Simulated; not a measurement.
**Preparing SnO2 (P4_2/mnm) as a host crystal**

Aim: the runs on the perfect crystal SnO2 (P4_2/mnm) that a defect calculation needs first.

Method: plane-wave PAW DFT, PBEsol; relaxation of the host's cell and atoms; PAW set soft_1, in the first sound run; inputs show where later runs differ.

## Step 1: Starting point

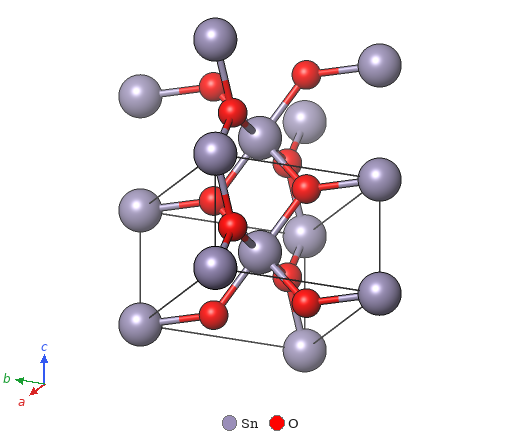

Start, viewed from a free direction; tin purple, oxygen red. 1×1×2 cells are drawn. Some periodic images of atoms are drawn too.

## Step 2: Host cell relaxation

Cell and atoms are relaxed together, until forces and stress fall under their thresholds.

The input, cell/input.yaml:

```yaml
crystal:
  lattice:
    - [4.764818, 0.0, 0.0]
    - [0.0, 4.764818, 0.0]
    - [0.0, 0.0, 3.2074998]
  atoms:
    - { symbol: Sn, position: [0.5, 0.5, 0.5] }
    - { symbol: Sn, position: [0.0, 0.0, 0.0] }
    - { symbol: O, position: [0.1940277, 0.8059723, 0.5] }
    - { symbol: O, position: [0.8059723, 0.1940277, 0.5] }
    - { symbol: O, position: [0.3059723, 0.3059723, 0.0] }
    - { symbol: O, position: [0.6940277, 0.6940277, 0.0] }
basis:
  ecutwfc: 420
  xc_grid: 2
hamiltonian:
  xc: pbesol
  pseudopotentials: { kind: paw, paw: { folder: soft_1 }, xc_functional: pbe }
kpoints:
  mp_grid: { grid: [6, 6, 9] }
scf:
  occupations: { method: fixed }
  max_iter: 100
relax:
  f_tol: 0.005
  max_steps: 60
  cell: {}
output:
  forces: true
  stress: true
checkpoint:
  write: "../cell.run"
  compress: false
  write_wavefunctions: false
  write_every: 100000
```

Started as:

```sh
dft run input.yaml --threads 32 --pin off --max-ram 84787MiB --backend cuda --events-out ev --progress --plain --runs-dir out --max-vram 78GiB
```

Numbers of over 12 decimals in the logs are rounded to 6 here.

Output:

```text
[... repeated set-up lines and file paths are left out, and long positions are rounded to six places ...]
Engine: dft, aarch64-unknown-linux-gnu
Pseudopotentials: kind: paw
Pseudopotential: Sn, paw, valence charge 14, recommended cutoff 420 eV (normal), soft_1/Sn.paw
Pseudopotential: O, paw, valence charge 6, recommended cutoff 420 eV (normal), soft_1/O.paw
Functional definition: PBEsol
  exchange = pbesol_x
  correlation = pbesol_c
[...]
Crystal: 6 atoms, lattice volume = 72.821 Å³
Basis set: ecut = 420 eV, 1435 PW (Γ), exchange–correlation on 64×64×48 points (8 copies of the dense FFT grid, shifted against one another)
Bands: 32, of which v1, the nominal top of the filled ones, is band 26 counted from 1 (25 counted from 0)
Symmetry: 16 space group operations
Space group: P42/mnm (ITA 136), of the structure as read, at distance tolerance 4.2e-5 Å
k-points: 50 of 324
Non-local potential: Sn, projectors of the file, l = 0: 2, l = 1: 2, l = 2: 2, l = 3: 1
Non-local potential: O, projectors of the file, l = 0: 2, l = 1: 2, l = 2: 1
PAW form: soft (Blöchl's): semilocal exchange-correlation on the pseudo side does not see the compensation charge
PAW frozen core: Sn, regenerated for the run's functional, and the local potential with it (the file was generated under x = pbe(κ = 0.804, μ = 0.219515), c = pbe(β = 0.066725))
PAW frozen core: O, regenerated for the run's functional, and the local potential with it (the file was generated under x = pbe(κ = 0.804, μ = 0.219515), c = pbe(β = 0.066725))
PAW one-centre angular grid: Sn, 590 points (default); XC on 64 Gauss nodes
PAW one-centre angular grid: O, 110 points (default); XC on 64 Gauss nodes
Initial density: superposition of atomic densities (chi_scale 0.1, normalization cell, long waves kept (reshape's long-wave potential 0.00 eV rms))
Initial wavefunctions: pseudopotential atomic-orbital guess
[...]
Functional: x = pbesol(κ = 0.804, μ = 0.123457), c = pbesol(β = 0.046)
SCF iter   1: F=—  HF=-14143.802544 eV  |Δ(HF+E_count)|=         —  Δρ=6.92e-2  dr2=2.57e0  Hψ=6253
preconditioner: auto → Resta (q_TF=auto, 2.579 Å⁻¹)  ε∞=3.5  [insulator: Δε(μ)=1.325 eV  Ē_g=19.864 eV  n_scr=18 (ndim 8)  ℏωp=31.4 eV  f_vac=0.000  ε∞_Penn≈3.5]
SCF iter   2: F=—  HF=-14143.302944 eV  |Δ(HF+E_count)|=   5.00e-1  Δρ=3.50e-2  dr2=4.57e-1  Hψ=3383
SCF iter   3: F=—  HF=-14143.241614 eV  |Δ(HF+E_count)|=   6.13e-2  Δρ=1.03e-2  dr2=7.14e-2  Hψ=2375
automatic band count: iteration 3 solves 30 bands in place of 32: the levels show a gap, and the empty bands left out lie too high to hold charge; the band table lists the bands solved (type scf.n_extra_bands for more)
SCF iter   4: F=—  HF=-14143.235077 eV  |Δ(HF+E_count)|=   6.54e-3  Δρ=1.92e-3  dr2=2.06e-3  Hψ=2158
[...]
SCF iter   8: F=-14143.236967 eV  HF=-14143.236967 eV  |Δ(HF+E_count)|=   1.22e-7  Δρ=2.34e-6  dr2=3.57e-9  Hψ=5650
SCF 1 converged in 8 iterations: F = -14143.236967 eV  dr2 = 3.57e-9
  greatest PAW one-centre occupation: 0.997 electrons in one spin orbital (limit 2), on the Sn atom at site 0 (counted from 0), in its partial waves of l = 2
relax step   1: F+E_penalty+E_count = -14143.23696716 eV  Δ(F+E_penalty+E_count) = +0.000e0 eV  max|allowed force component| = 2.593e-2 eV/Å  Δτ_max = 0.0000 Å  P = +0.508 GPa  Ω = 72.821 Å³  (8 SCF iters, dr2 threshold 1.00e-7 eV, accepted)
[... the SCF cycles and remarks between the steps are left out from here to the last step ...]
relax step   2: F+E_penalty+E_count = -14143.23694322 eV  Δ(F+E_penalty+E_count) = +2.394e-5 eV  max|allowed force component| = 5.616e-3 eV/Å  Δτ_max = 0.0027 Å  P = +0.022 GPa  Ω = 72.990 Å³  energy of the carried Pulay correction = -4.132e-4 eV  (4 SCF iters, dr2 threshold 6.00e-7 eV, accepted)
relax step   3: F+E_penalty+E_count = -14143.23698640 eV  Δ(F+E_penalty+E_count) = -4.319e-5 eV  max|allowed force component| = 4.621e-3 eV/Å  Δτ_max = 0.0008 Å  P = -0.002 GPa  Ω = 73.008 Å³  energy of the carried Pulay correction = -4.569e-4 eV  (3 SCF iters, dr2 threshold 9.94e-8 eV, accepted)
relax step   4: F+E_penalty+E_count = -14143.23698161 eV  Δ(F+E_penalty+E_count) = +4.791e-6 eV  max|allowed force component| = 2.709e-3 eV/Å  Δτ_max = 0.0001 Å  P = -0.003 GPa  Ω = 73.013 Å³  energy of the carried Pulay correction = -4.695e-4 eV  (3 SCF iters, dr2 threshold 1.13e-8 eV, accepted)
[...]
iter 1 solved again at ethr=2.30e-8 eV; its pass at ethr=3.10e-3 eV (dr2=1.20e-5 eV) is discarded
SCF iter   1: F=—  HF=-14143.237307 eV  |Δ(HF+E_count)|=         —  Δρ=3.16e-5  dr2=4.72e-8  Hψ=11182
[...]
SCF iter   2: F=—  HF=-14143.237446 eV  |Δ(HF+E_count)|=   1.40e-4  Δρ=1.56e-5  dr2=1.09e-8  Hψ=2932
SCF iter   3: F=—  HF=-14143.237447 eV  |Δ(HF+E_count)|=   7.71e-7  Δρ=3.50e-6  dr2=7.31e-10  Hψ=1996
SCF iter   4: F=-14143.237447 eV  HF=-14143.237447 eV  |Δ(HF+E_count)|=   3.44e-8  Δρ=2.71e-7  dr2=2.52e-11  Hψ=10097
SCF 5 converged in 4 iterations: F = -14143.237447 eV  dr2 = 2.52e-11
relax step   5: F+E_penalty+E_count = -14143.23744719 eV  Δ(F+E_penalty+E_count) = -4.656e-4 eV  max|allowed force component| = 2.716e-3 eV/Å  Δτ_max = 0.0000 Å  P = +0.011 GPa  Ω = 73.013 Å³  stress off target by 3.40e-2 GPa  SCF on the basis re-selected at this cell (its energy is not comparable with the rows above)  (4 SCF iters)
basis re-selected at this cell: Δ(F+E_penalty+E_count) = -4.656e-4 eV, ΔP = +0.013 GPa vs the last step (what re-selecting the basis moved, of the pressure what is left beyond the Pulay correction that the steps carried, after the strain that the cell walked [...]
SCF converged after 4 iterations
Free energy (F): -14143.237447 eV
Harris-Foulkes:  -14143.237447 eV  (|F-HF|=1.07e-10)
Internal energy: -14143.237447 eV  (E = F + TS)
E sigma→0 (E₀):  -14143.237447 eV
Fermi energy:    9.130906 eV
--- Per-component energies (eV) ---
  E_band       = -133.811509
  E_kinetic    = 1015.120365
  E_local      = -3198.456364  (includes V_loc(G=0)·N_el)
  E_nonlocal   = 505.972971
  E_hartree    = 1449.202269
  E_xc         = -530.120326
  E_vxc        = -521.862761  (∫ρ·V_xc dr)
  E_paw        = -9229.311581  (= ΣΔE_a)
  E_vpaw       = -832.994282  (= ΣTr[D̂ρ^β])
  E_aug_tail   = 0.003906  (compensation charges beyond the density's cutoff)
  E_ewald      = -4156.359518
  E_core_change = 0.710831  (= ΣΔE_core)
  E_smearing   = -0.000000  (= −TS)
  E_closure    = -0.000000  (closes the sum)
  Σ components = -14143.237447   (vs F -14143.237447, Δ=0.00e0)
--- Forces (eV/Å), atoms counted from 1 ---
  atom   1  Sn     0.00000000     0.00000000     0.00000000
  atom   2  Sn     0.00000000     0.00000000     0.00000000
  atom   3  O     -0.00271553     0.00271553     0.00000000
  atom   4  O      0.00271553    -0.00271553     0.00000000
  atom   5  O      0.00271553     0.00271553     0.00000000
  atom   6  O     -0.00271553    -0.00271553     0.00000000
  max |Σ_I F_I| component: 1.73e-18 eV/Å
--- Stress (GPa, compression-positive) ---
        0.033016       0.000000       0.000000
        0.000000       0.033016       0.000000
        0.000000       0.000000      -0.034006
  P = ⅓ Tr σ = 0.0107 GPa (0.107 kbar)
--- Band table (eV; the first three rows and the last of 50) ---
  k-point 0: bands = ["-11.8868", "-11.1467", "-10.8980", "-10.8743", "-10.8743", "-10.7984", "-10.7537", "-10.6698", "-10.6413", [... rest cut ...]
  k-point 1: bands = ["-11.8302", "-11.0793", "-10.9864", "-10.9864", "-10.8765", "-10.8087", "-10.7490", "-10.6702", "-10.6574", [... rest cut ...]
--- Relaxed structure (4 steps of the walk, 4 accepted, 1 SCFs on fresh bases) ---
  F+E_penalty+E_count = -14143.23744719 eV   max|allowed force component| = 2.716e-3 eV/Å   (the final SCF, on the basis selected at the relaxed cell)
  cell:  # Å, volume = 73.0131 Å³
    - [4.767812, 0, 0.0]
    - [0, 4.767812, 0.0]
    - [0.0, 0.0, 3.211903]
  atoms:
    - { symbol: Sn, position: [0.500000, 0.500000, 0.500000] }
    - { symbol: Sn, position: [0, 0, 0.0] }
    - { symbol: O, position: [0.193728, 0.806272, 0.500000] }
    - { symbol: O, position: [0.806272, 0.193728, 0.500000] }
    - { symbol: O, position: [0.306272, 0.306272, 0.0] }
    - { symbol: O, position: [0.693728, 0.693728, 0.0] }
```

Wall time 2.8 s (1 × NVIDIA GB200 with 32 threads of Arm Neoverse V2, shared host); peak memory 1 GiB.

Relaxation path:

| step | energy less that of the first step (eV) | largest force component (eV/Å) | pressure (GPa) | volume (Å³) |
| --- | --- | --- | --- | --- |
| 1 | 0.0000 | 0.0259 | 0.51 | 72.82 |
| 2 | 0.0000 | 0.0056 | 0.02 | 72.99 |
| 3 | 0.0000 | 0.0046 | 0.00 | 73.01 |
| 4 | 0.0000 | 0.0027 | 0.00 | 73.01 |
| 5* | -0.0005 | 0.0027 | 0.01 | 73.01 |

Relaxation steps marked * repeat the geometry before them on a plane-wave basis chosen anew for their cell, so energy and pressure can jump there.

Forces are held to the 16 operations that the run works with; a distortion that breaks them can't arise in this run.

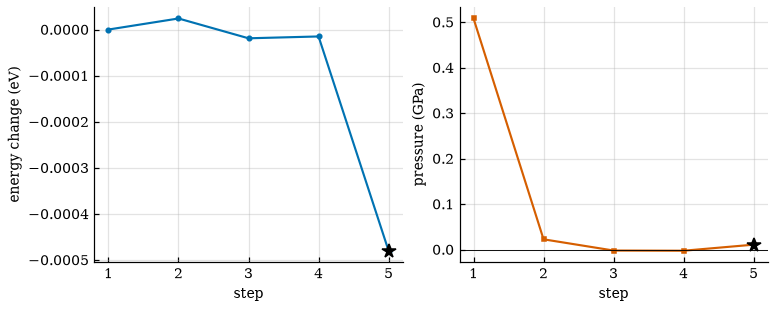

Energy and pressure along the relaxation. Stars mark steps on a basis chosen anew.

| conventional cell, symmetrised | before | after | change |
| --- | --- | --- | --- |
| a (Å) | 4.765 | 4.768 | +0.1 % |
| b (Å) | 4.765 | 4.768 | +0.1 % |
| c (Å) | 3.207 | 3.212 | +0.1 % |
| volume (Å³/atom) | 12.14 | 12.17 | +0.3 % |

The relaxed structure:

```xyz
6
Lattice="4.7678 0.0000 0.0000 0.0000 4.7678 0.0000 0.0000 0.0000 3.2119" Properties=species:S:1:pos:R:3 pbc="T T T"
Sn    2.3839    2.3839    1.6060
Sn    0.0000    0.0000    0.0000
O     0.9237    3.8441    1.6060
O     3.8441    0.9237    1.6060
O     1.4602    1.4602    0.0000
O     3.3076    3.3076    0.0000
```

This step gave:

```yaml
pressure: 0.01068 GPa
```

## Step 3: Dielectric tensors of the host

The response to a uniform electric field gives the electronic dielectric tensor.

This step: plane-wave PAW DFPT, PBEsol; dielectric tensors, Born charges and zone-centre modes of the host; PAW set soft_1.

The input, eps/input.yaml:

```yaml
crystal:
  lattice:
    - [4.7678118222, 0.0, 0.0]
    - [0.0, 4.7678118222, 0.0]
    - [0.0, 0.0, 3.2119026566]
  atoms:
    - { symbol: Sn, position: [0.5, 0.5, 0.5] }
    - { symbol: Sn, position: [0.0, 0.0, 0.0] }
    - { symbol: O, position: [0.193727843, 0.806272157, 0.5] }
    - { symbol: O, position: [0.806272157, 0.193727843, 0.5] }
    - { symbol: O, position: [0.306272157, 0.306272157, 0.0] }
    - { symbol: O, position: [0.693727843, 0.693727843, 0.0] }
basis:
  ecutwfc: 420
hamiltonian:
  xc: pbesol
  pseudopotentials: { kind: paw, paw: { folder: soft_1 }, xc_functional: pbe }
kpoints:
  mp_grid: { grid: [5, 5, 7] }
scf:
  occupations: { method: fixed }
  max_iter: 100
phonons:
  method: dfpt
  dielectric: true
  rigid_motions: translations
```

Output:

```text
[...]
Crystal: 6 atoms, lattice volume = 73.013 Å³
Basis set: ecut = 420 eV, 1435 PW (Γ), exchange–correlation on 64×64×48 points (8 copies of the dense FFT grid, shifted against one another)
Bands: 32, of which v1, the nominal top of the filled ones, is band 26 counted from 1 (25 counted from 0)
Symmetry: 16 space group operations
k-points: 88 of 175 (irreducible under 1 space group operation, time reversal used)
[...]
SCF iter   1: F=—  HF=-14143.798405 eV  |Δ(HF+E_count)|=         —  Δρ=6.90e-2  dr2=2.55e0  Hψ=10900
[...]
SCF iter   2: F=—  HF=-14143.303003 eV  |Δ(HF+E_count)|=   4.95e-1  Δρ=3.49e-2  dr2=4.57e-1  Hψ=5946
[...]
SCF iter  10: F=-14143.237194 eV  HF=-14143.237194 eV  |Δ(HF+E_count)|=  9.46e-11  Δρ=7.13e-8  dr2=1.97e-12  Hψ=19266
SCF 1 converged in 10 iterations: F = -14143.237194 eV  dr2 = 1.97e-12
[...]
the response reads at least the filled bands of the reference SCF and the lowest empty band at each k-point, and that SCF's band table does not vouch for those bands. The notice of the band table in this run's record says why
[...]
NSCF: frozen V_eff on 1 k-points
[...]
NSCF: frozen V_eff on 24 k-points, pencils in batches of 32, up to order 128
[...]
DFPT response loops at q = (0, 0, 0) (fractional): preconditioner auto → Resta (q_TF=auto, 2.578 Å⁻¹)  ε∞=8.1 (no band partly filled); β = 1.00, the filter's whole step (`scf.mixing.beta` (0.50) is not read by the response loops at its default; [...]
[...]
DFPT response loops at Γ: preconditioner auto → Resta (q_TF=auto, 2.578 Å⁻¹)  ε∞=8.1 (no band partly filled); β = 1.00, the filter's whole step (`scf.mixing.beta` (0.50) is not read by the response loops at its default; [...]
── the response to a field inside a basis, on 8×8×12 k-points: an SCF that follows is theirs, and a resumed run solves both again ──
[...]
Bands: 27, of which v1, the nominal top of the filled ones, is band 26 counted from 1 (25 counted from 0)
k-points: 60 of 768
[...]
Eigensolver: Dense (60 Hₖ)
[...]
SCF 1 converged in 4 iterations: F = -14143.141844 eV  dr2 = 6.75e-8
[...]
SCF converged after 10 iterations
[...]
--- Phonons (Γ-DFPT): 4 representative perturbations + reference (Σ response iterations 21) ---
  k mesh reduced under 1 symmetry operation, with k and −k counted as one. Each operation leaves every solved perturbation unchanged. A smaller set is not considered because the run solves the response to a homogeneous field
  ASR residual: 2.762e-5 → 0.000e0 eV/Å²; symmetrization residual: 2.592e-10 eV/Å²
  ASR residual per site (eV/Å²): 1.56e-5 1.56e-5 2.76e-5 2.76e-5 2.76e-5 2.76e-5
  Γ frequencies (cm⁻¹): 0.00 0.00 0.00 103.68 143.31 219.69 219.69 271.47 271.47 341.94 447.68 453.43 453.43 545.01 575.67 575.67 607.03 732.51
  ε∞ (high-frequency dielectric tensor):
        4.598334     0.000000     0.000000
        0.000000     4.598334     0.000000
        0.000000     0.000000     4.907023
  ε⁰ (static dielectric tensor: ions relaxed, cell fixed):
       13.480646    -0.000000     0.000000
       -0.000000    13.480646     0.000000
        0.000000     0.000000    10.415323
  ε⁰ − ε∞ (ionic part):
        8.882312    -0.000000     0.000000
       -0.000000     8.882312     0.000000
        0.000000     0.000000     5.508300
  softest optical mode at Γ: 103.68 cm⁻¹; the repairs (sum rule, projections) moved no ω² at Γ by more than (0.73 cm⁻¹)²
  Born effective charges Z* (e; rows j = field, columns β = displacement):
    site 0:
         4.13426   -0.49167    0.00000
        -0.49167    4.13426    0.00000
         0.00000    0.00000    4.54350
    site 1:
         4.13426    0.49167    0.00000
         0.49167    4.13426    0.00000
         0.00000    0.00000    4.54350
    site 2:
        -2.06713    0.75985   -0.00000
         0.75985   -2.06713   -0.00000
        -0.00000   -0.00000   -2.27175
    site 3:
        -2.06713    0.75985   -0.00000
         0.75985   -2.06713   -0.00000
        -0.00000   -0.00000   -2.27175
    site 4:
        -2.06713   -0.75985   -0.00000
        -0.75985   -2.06713   -0.00000
        -0.00000   -0.00000   -2.27175
    site 5:
        -2.06713   -0.75985   -0.00000
        -0.75985   -2.06713   -0.00000
        -0.00000   -0.00000   -2.27175
  Z* charge neutrality: 1.131e-2 e pre-enforcement
  solved inside a basis spanned on kpoints, on 8×8×12 k-points, its susceptibility summed on 10×10×14: ε∞ is read to err by 2.6e-2, Z* by 3.2e-2 e (field_mesh: kpoints solves on kpoints); Z* is corrected for what the basis lacks
  optical modes at Γ without the LO–TO term, one row a degenerate level:
      ω (cm⁻¹)  modes    IR ((D/Å)²/amu)
        103.68      1             0.0000
        143.31      1             0.0000
        219.69      2            19.6146
        271.47      2             4.8726
        341.94      1             0.0000
        447.68      1            37.7920
        453.43      2             0.0000
        545.01      1             0.0000
        575.67      2            44.9427
        607.03      1             0.0000
        732.51      1             0.0000
  optical modes at Γ + LO–TO along q̂ = [1.0000, 0.0000, 0.0000]:
      ω (cm⁻¹)  modes    IR ((D/Å)²/amu)
        103.68      1             0.0000
        143.31      1             0.0000
[...]
optical modes at Γ + LO–TO along q̂ = [0.0000, 1.0000, 0.0000]:
      ω (cm⁻¹)  modes    IR ((D/Å)²/amu)
[...]
732.51      1             0.0000
  optical modes at Γ + LO–TO along q̂ = [0.0000, 0.0000, 1.0000]:
      ω (cm⁻¹)  modes    IR ((D/Å)²/amu)
        103.68      1             0.0000
        143.31      1             0.0000
        219.69      2            19.6146
        271.47      2             4.8726
        341.94      1             0.0000
        453.43      2             0.0000
        545.01      1             0.0000
        575.67      2            44.9427
        607.03      1             0.0000
        652.23      1            37.7920
        732.51      1             0.0000
```

The job ended after 12 s (1 × NVIDIA GB200 with 32 threads; peak memory 1.9 GiB).

Electronic dielectric tensor:

```
4.60 0.00 0.00
0.00 4.60 0.00
0.00 0.00 4.91
```

Static dielectric tensor:

```
13.48  0.00  0.00
 0.00 13.48  0.00
 0.00  0.00 10.42
```

The principal values of the electronic dielectric tensor are 4.60, 4.60 and 4.91. The principal values of the static dielectric tensor are 10.42, 13.48 and 13.48.

(Part 1 of 2 ends here.)

[Logs are printed without paths, hosts, clocks, repeated set-up lines and the standing remarks that a program may print on its own settings, such as how far it seeks lower states.]

[Hosts, paths, dates, database ids (printed as entryN), source tags and the programs' standing remarks are cut or masked in the printed files.]

[Runs of the host that timed out are not shown.]

[For some hosts the program warned that the k-mesh of the response run may be too coarse for force constants and the static dielectric constant; such warnings are not always shown.]

[The program warned that the k-mesh of a response run behind this text may be too coarse: force constants, and the static dielectric constant and all else formed from them, are not shown converged.]
